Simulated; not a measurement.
# GeIF3: one molecule under many settings

Aim: run GeIF3 under a spread of inputs, and see what each costs and gives.

Computed with an electronic-structure code, Gaussian basis. Level: the settings change from run to run.

**1. The molecule**

The geometry comes from an earlier relaxation with PBE0-D4 in a triple-zeta def2 set; it is a stationary point. I takes a core potential in def2 sets; no spin-orbit term is included.

SMILES `[F][Ge]([F])([F])[I]`, 5 atoms, charge 0, spin multiplicity 1.

Atoms are counted from 1 here; the program's logs count them from 0.

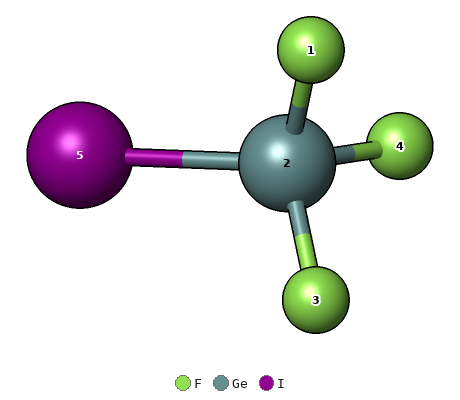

The structure; fluorine green, germanium teal, iodine purple; atoms are numbered from 1 in the order of the file.

**2. CAM-B3LYP/def2-TZVPP**

This run has atoms shaken by 0.08 Å, D4 dispersion.

Contents of in.yaml:

```yaml
crystal:
  periodic: [false, false, false]
  atoms:
    - {symbol: F, position_ang: [0.547904, -0.125936, 1.596969]}
    - {symbol: Ge, position_ang: [-0.039667, -0.225703, 0.049109]}
    - {symbol: F, position_ang: [-1.555064, -0.946909, -0.084195]}
    - {symbol: F, position_ang: [1.098433, -1.014975, -0.875629]}
    - {symbol: I, position_ang: [-0.393408, 2.266237, -0.796792]}
basis:
  gaussian: {orbitals: def2-TZVPP}
hamiltonian: {xc: {name: CAM-B3LYP}, dispersion: d4}
output: {forces: true}
```

The run is started by

```sh
$ dft run in.yaml --threads 4 --pin off --events-out ev --progress --plain --max-ram 10444MiB
```

The log of the run, shortened:

```text
Functional definition: CAM-B3LYP
  name "CAM-B3LYP"
  cite "Yanai, Tew & Handy, Chem. Phys. Lett. 393, 51 (2004) doi:10.1016/j.cplett.2004.06.011"
  cite "Iikura, Tsuneda, Yanai & Hirao, J. Chem. Phys. 115, 3540 (2001) doi:10.1063/1.1383587"
  cite "Becke, Phys. Rev. A 38, 3098 (1988) doi:10.1103/PhysRevA.38.3098"
  cite "Lee, Yang & Parr, Phys. Rev. B 37, 785 (1988) doi:10.1103/PhysRevB.37.785"
  cite "Vosko, Wilk & Nusair, Can. J. Phys. 58, 1200 (1980) doi:10.1139/p80-159"
[...]
  # Exact exchange under (alpha + beta erf(omega r))/r, Becke's under what is left of 1/r.
[...]
1268 factors; their error is unknown
241 factors; integrals over basis functions are off by at most 1.5e-4 eV
[...]
mean field -72779.17458751 eV, -2674.5853345947 hartree, gradient 3.1e-5 eV, S^2 0.000000; 0 other end points of the search recorded, 0 dependent functions left out
[...]
reference -72779.17468609 eV, -2674.5853382175 hartree; 42, 42 occupied and 149, 149 virtual orbitals, 1268 factors
Total energy: -72779.29961607 eV, -2674.5899293095 hartree
Atom 0 at     0.547904    -0.125936     1.596969 Å, force     0.382172    -0.292164     1.539548 eV/Å
Atom 1 at    -0.039667    -0.225703     0.049109 Å, force    -1.031787     3.442768    -1.604719 eV/Å
Atom 2 at    -1.555064    -0.946909    -0.084195 Å, force    -0.374363    -0.641439     0.182956 eV/Å
Atom 3 at     1.098433    -1.014975    -0.875629 Å, force     0.739625    -0.841256    -0.638170 eV/Å
Atom 4 at    -0.393408     2.266237    -0.796792 Å, force     0.284352    -1.667910     0.520385 eV/Å
Dipole moment:    -0.020018     0.100328    -0.026317 e Å
```

It took 3 s on 4 threads of Arm Neoverse V2, shared host; peak memory 0.61 GiB.

Largest force 3.936 eV/Å, dipole 0.51 D.

**3. r2SCAN/def2-TZVPD**

This run has multiplicity 3, atoms shaken by 0.03 Å, rVV10 dispersion.

Contents of in.yaml:

```yaml
crystal:
  periodic: [false, false, false]
  atoms:
    - {symbol: F, position_ang: [0.591866, -0.185364, 1.571908]}
    - {symbol: Ge, position_ang: [-0.007422, -0.142243, -0.002387]}
    - {symbol: F, position_ang: [-1.510629, -0.962948, -0.041511]}
    - {symbol: F, position_ang: [1.109830, -1.010709, -0.912990]}
    - {symbol: I, position_ang: [-0.229574, 2.207040, -0.811912]}
basis:
  gaussian: {orbitals: def2-TZVPD}
magnetization: {spin_polarized: true, initial_magnetization: 2}
hamiltonian: {xc: {name: r2SCAN}, dispersion: rvv10}
```

Launched as before.

The log of the run, shortened:

```text
Functional definition: r2SCAN+rVV10
  name "r2SCAN+rVV10"
  cite "Furness, Kaplan, Ning, Perdew & Sun, J. Phys. Chem. Lett. 11, 8208 (2020) doi:10.1021/acs.jpclett.0c02405"
  cite "Furness, Kaplan, Ning, Perdew & Sun, J. Phys. Chem. Lett. 11, 9248 (2020) doi:10.1021/acs.jpclett.0c03077"
  cite "Vydrov & Van Voorhis, J. Chem. Phys. 133, 244103 (2010) doi:10.1063/1.3521275"
  cite "Sabatini, Gorni & de Gironcoli, Phys. Rev. B 87, 041108(R) (2013) doi:10.1103/PhysRevB.87.041108"
  cite "Ning et al., Phys. Rev. B 106, 075422 (2022) doi:10.1103/PhysRevB.106.075422"
  parent "r2scan"
[...]
1378 factors; their error is unknown
[...]
mean field -72769.67048179 eV, -2674.2360651516 hartree, gradient 1.3e-6 eV, S^2 2.006494; 5 other end points of the search recorded, 0 dependent functions left out
reference -72769.67051579 eV, -2674.2360664008 hartree; 43, 41 occupied and 190, 192 virtual orbitals, 1378 factors
Total energy: -72769.67051579 eV, -2674.2360664008 hartree
```

Run time: 2 min. Hardware: 4 threads of Arm Neoverse V2, shared host; peak memory 0.93 GiB.

⟨S²⟩ 2.006.

**4. BLYP/def2-TZVP**

Set apart from the defaults: D4 dispersion.

Contents of in.yaml:

```yaml
crystal:
  periodic: [false, false, false]
  atoms:
    - {symbol: F, position_ang: [0.579950, -0.170686, 1.634212]}
    - {symbol: Ge, position_ang: [0.020284, -0.108496, 0.024839]}
    - {symbol: F, position_ang: [-1.449427, -0.972161, -0.009819]}
    - {symbol: F, position_ang: [1.130359, -1.005363, -0.908185]}
    - {symbol: I, position_ang: [-0.231264, 2.183106, -0.782447]}
basis:
  gaussian: {orbitals: def2-TZVP}
hamiltonian: {xc: {name: BLYP}, dispersion: d4}
output: {forces: true}
```

Same command.

The log of the run, shortened:

```text
Functional definition: BLYP
  name "BLYP"
  cite "Becke, Phys. Rev. A 38, 3098 (1988) doi:10.1103/PhysRevA.38.3098"
  cite "Lee, Yang & Parr, Phys. Rev. B 37, 785 (1988) doi:10.1103/PhysRevB.37.785"
[...]
1193 factors; their error is unknown
[...]
mean field -72777.41575700 eV, -2674.5206987656 hartree, gradient 3.0e-5 eV, S^2 0.000000; 0 other end points of the search recorded, 0 dependent functions left out
[...]
reference -72777.41602534 eV, -2674.5207086269 hartree; 42, 42 occupied and 149, 149 virtual orbitals, 1193 factors
Total energy: -72777.71823186 eV, -2674.5318145117 hartree
Atom 0 at     0.579950    -0.170686     1.634212 Å, force     0.369685    -0.044155     1.063399 eV/Å
Atom 1 at     0.020284    -0.108496     0.024839 Å, force    -0.063607     0.580117    -0.204427 eV/Å
Atom 2 at    -1.449427    -0.972161    -0.009819 Å, force    -0.969941    -0.573528    -0.021531 eV/Å
Atom 3 at     1.130359    -1.005363    -0.908185 Å, force     0.733318    -0.595538    -0.614712 eV/Å
Atom 4 at    -0.231264     2.183106    -0.782447 Å, force    -0.069455     0.633103    -0.222729 eV/Å
Dipole moment:    -0.051765     0.471675    -0.166049 e Å
```

Run time: 1.5 s. Hardware: 4 threads of Arm Neoverse V2, shared host.

Largest force 1.127 eV/Å, dipole 2.41 D.

**5. PBEsol/def2-mTZVPP**

This run has relativity set to scalar, high accuracy.

in.yaml, as its differences from that of step 4:

```diff
@@ -9,4 +9,5 @@
 basis:
-  gaussian: {orbitals: def2-TZVP}
-hamiltonian: {xc: {name: BLYP}, dispersion: d4}
+  gaussian: {orbitals: def2-mTZVPP}
+hamiltonian: {xc: {name: PBEsol}, pseudopotentials: {relativity: scalar}}
+accuracy: high
 output: {forces: true}
```

The command is unchanged.

The log of the run, shortened:

```text
Functional definition: PBEsol
  name "PBEsol"
  cite "Perdew et al., Phys. Rev. Lett. 100, 136406 (2008) doi:10.1103/PhysRevLett.100.136406"
  cite "Perdew, Burke & Ernzerhof, Phys. Rev. Lett. 77, 3865 (1996) doi:10.1103/PhysRevLett.77.3865"
  parent pbesol
[...]
2666 factors; integrals over basis functions are off by at most 8.9e-9 eV
[...]
mean field -73159.97301274 eV, -2688.5794186073 hartree, gradient 2.9e-8 eV, S^2 0.000000; 0 other end points of the search recorded, 0 dependent functions left out
[...]
reference -73159.97301549 eV, -2688.5794187083 hartree; 42, 42 occupied and 102, 102 virtual orbitals, 2666 factors
Total energy: -73159.97301549 eV, -2688.5794187083 hartree
Relativity: scalar
Atom 0 at     0.579950    -0.170686     1.634212 Å, force     0.170721    -0.023599     0.491302 eV/Å
Atom 1 at     0.020284    -0.108496     0.024839 Å, force    -0.049043     0.446922    -0.157746 eV/Å
Atom 2 at    -1.449427    -0.972161    -0.009819 Å, force    -0.446745    -0.267820    -0.008631 eV/Å
Atom 3 at     1.130359    -1.005363    -0.908185 Å, force     0.338457    -0.278009    -0.282109 eV/Å
Atom 4 at    -0.231264     2.183106    -0.782447 Å, force    -0.013391     0.122506    -0.042817 eV/Å
Dipole moment:    -0.050455     0.459743    -0.161847 e Å
```

It took 4.6 s on 4 threads of Arm Neoverse V2, shared host; peak memory 0.47 GiB.

Largest force 0.521 eV/Å, dipole 2.35 D.

**6. HSE06/def2-TZVPD**

Set apart from the defaults: finite nuclei.

in.yaml, as its differences from that of step 5:

```diff
@@ -9,5 +9,3 @@
 basis:
-  gaussian: {orbitals: def2-mTZVPP}
-hamiltonian: {xc: {name: PBEsol}, pseudopotentials: {relativity: scalar}}
-accuracy: high
-output: {forces: true}
+  gaussian: {orbitals: def2-TZVPD, nuclear_model: gaussian}
+hamiltonian: {xc: {name: HSE06}}
```

Launched as before.

The log of the run, shortened:

```text
Functional definition: HSE06
  name "HSE06"
  cite "Heyd, Scuseria & Ernzerhof, J. Chem. Phys. 118, 8207 (2003) doi:10.1063/1.1564060"
  cite "Krukau, Vydrov, Izmaylov & Scuseria, J. Chem. Phys. 125, 224106 (2006) doi:10.1063/1.2404663"
  cite "Heyd & Scuseria, J. Chem. Phys. 120, 7274 (2004) doi:10.1063/1.1668634"
  cite "Ernzerhof & Perdew, J. Chem. Phys. 109, 3313 (1998) doi:10.1063/1.476928"
  cite "Perdew, Burke & Ernzerhof, Phys. Rev. Lett. 77, 3865 (1996) doi:10.1103/PhysRevLett.77.3865"
  parent pbe
[...]
  # The whole range is PBE's own exchange, as in plane waves. The composition of these papers is wPBEh.
[...]
1476 factors; their error is unknown
73 factors; integrals over basis functions are off by at most 1.7e-4 eV
[...]
mean field -72762.90035713 eV, -2673.9872676594 hartree, gradient 5.7e-5 eV, S^2 0.000000; 0 other end points of the search recorded, 0 dependent functions left out
reference -72762.90041502 eV, -2673.9872697865 hartree; 42, 42 occupied and 191, 191 virtual orbitals, 1476 factors
Total energy: -72762.90041502 eV, -2673.9872697865 hartree
```

Run time: 3.1 s. Hardware: 4 threads of Arm Neoverse V2, shared host; peak memory 0.66 GiB.

**7. r2SCAN/def2-mTZVPP**

Set apart from the defaults: multiplicity 3, D3(BJ) with three-body dispersion, the search for lower states set to off.

in.yaml, as its differences from that of step 6:

```diff
@@ -9,3 +9,5 @@
 basis:
-  gaussian: {orbitals: def2-TZVPD, nuclear_model: gaussian}
-hamiltonian: {xc: {name: HSE06}}
+  gaussian: {orbitals: def2-mTZVPP}
+magnetization: {spin_polarized: true, initial_magnetization: 2}
+hamiltonian: {xc: {name: r2SCAN}, dispersion: d3bjatm}
+scf: {lower_state_search: off}
```

Same command.

The log of the run, shortened:

```text
Functional definition: r2SCAN
  name "r2SCAN"
  cite "Furness, Kaplan, Ning, Perdew & Sun, J. Phys. Chem. Lett. 11, 8208 (2020) doi:10.1021/acs.jpclett.0c02405"
  cite "Furness, Kaplan, Ning, Perdew & Sun, J. Phys. Chem. Lett. 11, 9248 (2020) doi:10.1021/acs.jpclett.0c03077"
  parent r2scan
[...]
1112 factors; their error is unknown
[...]
mean field -72770.18292864 eV, -2674.2548972259 hartree, gradient 1.4e-6 eV, S^2 2.004568; 0 other end points of the search recorded, 0 dependent functions left out
reference -72770.18293894 eV, -2674.2548976045 hartree; 43, 41 occupied and 101, 103 virtual orbitals, 1112 factors
Total energy: -72770.21156178 eV, -2674.2559494743 hartree
Checks for a lower state left out: stability, starts, cluster_reference, orbital_swaps, neighbouring_geometries, increment
```

Run time: 27 s. Hardware: 4 threads of Arm Neoverse V2, shared host.

⟨S²⟩ 2.005.

**8. r2SCANh/def2-TZVP**

This run has D3(BJ) dispersion.

in.yaml, as its differences from that of step 7:

```diff
@@ -9,5 +9,3 @@
 basis:
-  gaussian: {orbitals: def2-mTZVPP}
-magnetization: {spin_polarized: true, initial_magnetization: 2}
-hamiltonian: {xc: {name: r2SCAN}, dispersion: d3bjatm}
-scf: {lower_state_search: off}
+  gaussian: {orbitals: def2-TZVP}
+hamiltonian: {xc: {name: r2SCANh}, dispersion: d3bj}
```

The command is unchanged.

The log of the run, shortened:

```text
Warning: the engine holds no damping parameters fitted to this dispersion correction and functional, so the run takes those fitted to r2scanh beside the three-body term, which d3bj leaves out (hamiltonian.dispersion, under Limitations)
Functional definition: r2SCANh
  name "r2SCANh"
  cite "Bursch, Neugebauer, Ehlert & Grimme, J. Chem. Phys. 156, 134105 (2022) doi:10.1063/5.0086040"
  cite "Furness, Kaplan, Ning, Perdew & Sun, J. Phys. Chem. Lett. 11, 8208 (2020) doi:10.1021/acs.jpclett.0c02405"
  cite "Furness, Kaplan, Ning, Perdew & Sun, J. Phys. Chem. Lett. 11, 9248 (2020) doi:10.1021/acs.jpclett.0c03077"
  parent r2scan
[...]
1212 factors; their error is unknown
[...]
mean field -72776.66340571 eV, -2674.4930503656 hartree, gradient 2.7e-5 eV, S^2 0.000000; 0 other end points of the search recorded, 0 dependent functions left out
reference -72776.66341314 eV, -2674.4930506386 hartree; 42, 42 occupied and 149, 149 virtual orbitals, 1212 factors
Total energy: -72776.69551868 eV, -2674.4942304954 hartree
```

Run time: 3.3 s. Hardware: 4 threads of Arm Neoverse V2, shared host; peak memory 0.55 GiB.

**9. PBEsol/x2c-TZVPPall**

Set apart from the defaults: D3(BJ) dispersion, high accuracy.

in.yaml, as its differences from that of step 8:

```diff
@@ -9,3 +9,5 @@
 basis:
-  gaussian: {orbitals: def2-TZVP}
-hamiltonian: {xc: {name: r2SCANh}, dispersion: d3bj}
+  gaussian: {orbitals: x2c-TZVPPall}
+hamiltonian: {xc: {name: PBEsol}, dispersion: d3bj}
+accuracy: high
+output: {forces: true}
```

Same command.

The log of the run, shortened:

```text
Functional definition: PBEsol
  name "PBEsol"
  cite "Perdew et al., Phys. Rev. Lett. 100, 136406 (2008) doi:10.1103/PhysRevLett.100.136406"
  cite "Perdew, Burke & Ernzerhof, Phys. Rev. Lett. 77, 3865 (1996) doi:10.1103/PhysRevLett.77.3865"
  parent pbesol
[...]
3242 factors; integrals over basis functions are off by at most 5.3e-8 eV
[...]
mean field -258730.37390414 eV, -9508.1658672309 hartree, gradient 3.3e-8 eV, S^2 0.000000; 0 other end points of the search recorded, 0 dependent functions left out
[...]
reference -258730.37390700 eV, -9508.1658673360 hartree; 56, 56 occupied and 145, 145 virtual orbitals, 3242 factors
Total energy: -258730.42353654 eV, -9508.1676911881 hartree
Relativity: scalar
Atom 0 at     0.579950    -0.170686     1.634212 Å, force     0.140598    -0.014276     0.404465 eV/Å
Atom 1 at     0.020284    -0.108496     0.024839 Å, force    -0.044748     0.407796    -0.143970 eV/Å
Atom 2 at    -1.449427    -0.972161    -0.009819 Å, force    -0.370066    -0.216312    -0.008937 eV/Å
Atom 3 at     1.130359    -1.005363    -0.908185 Å, force     0.279379    -0.224755    -0.235144 eV/Å
Atom 4 at    -0.231264     2.183106    -0.782447 Å, force    -0.005164     0.047547    -0.016415 eV/Å
Dipole moment:    -0.051039     0.465060    -0.163720 e Å
```

Wall time 8.5 s (4 threads of Arm Neoverse V2, shared host); peak memory 0.82 GiB.

Largest force 0.435 eV/Å, dipole 2.38 D.

**10. The runs in one table**

| level | charge | multiplicity | geometry | functions | energy (eV) | time |
| --- | --- | --- | --- | --- | --- | --- |
| CAM-B3LYP/def2-TZVPP | 0 | 1 | shaken | 191 | -72779.300 | 3 s |
| r2SCAN/def2-TZVPD | 0 | 3 | shaken | 233 | -72769.671 | 2 min |
| BLYP/def2-TZVP | 0 | 1 | relaxed | 191 | -72777.718 | 1.5 s |
| PBEsol/def2-mTZVPP | 0 | 1 | relaxed | 144 | -73159.973 | 4.6 s |
| HSE06/def2-TZVPD | 0 | 1 | relaxed | 233 | -72762.900 | 3.1 s |
| r2SCAN/def2-mTZVPP | 0 | 3 | relaxed | 144 | -72770.212 | 27 s |
| r2SCANh/def2-TZVP | 0 | 1 | relaxed | 191 | -72776.696 | 3.3 s |
| PBEsol/x2c-TZVPPall | 0 | 1 | relaxed | 201 | -258730.424 | 8.5 s |

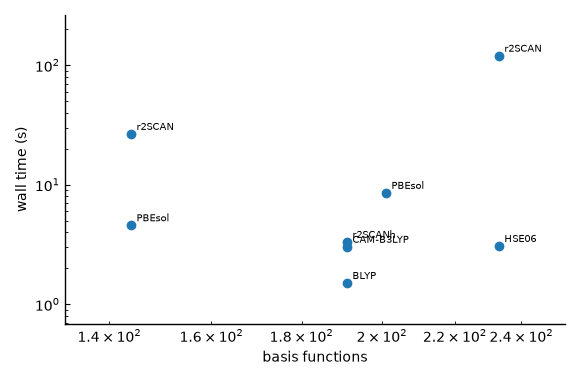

Wall time against the number of basis functions (shared host).

**11. Outcome**

| quantity | value |
| --- | --- |
| runs | 8 |
| quickest | BLYP/def2-TZVP, 1.5 s |
| slowest | r2SCAN/def2-TZVPD, 2 min |
| spread of total energies, same state and geometry | 185967.5 eV |
| dipole, same state and geometry | 2.35 to 2.41 D |

Run time spans a factor of 80, from BLYP/def2-TZVP to r2SCAN/def2-TZVPD. The jobs differ in tasks and options as well as level. The totals spread over 185968 eV; they can't be compared across methods or bases. Some of these runs are scalar-relativistic and others not, which shifts the totals of all-electron atoms past neon by eV; core potentials, where a basis has them, take the core out of the total altogether. At the PBE0-D4/def2-TZVP geometry and in the same state, runs without warnings or point charges leave forces up to 1.13 eV/Å (BLYP/def2-TZVP), against 3.9 eV/Å where the atoms were moved. At that geometry and state the dipole changes by 3 % between the lowest and highest value.
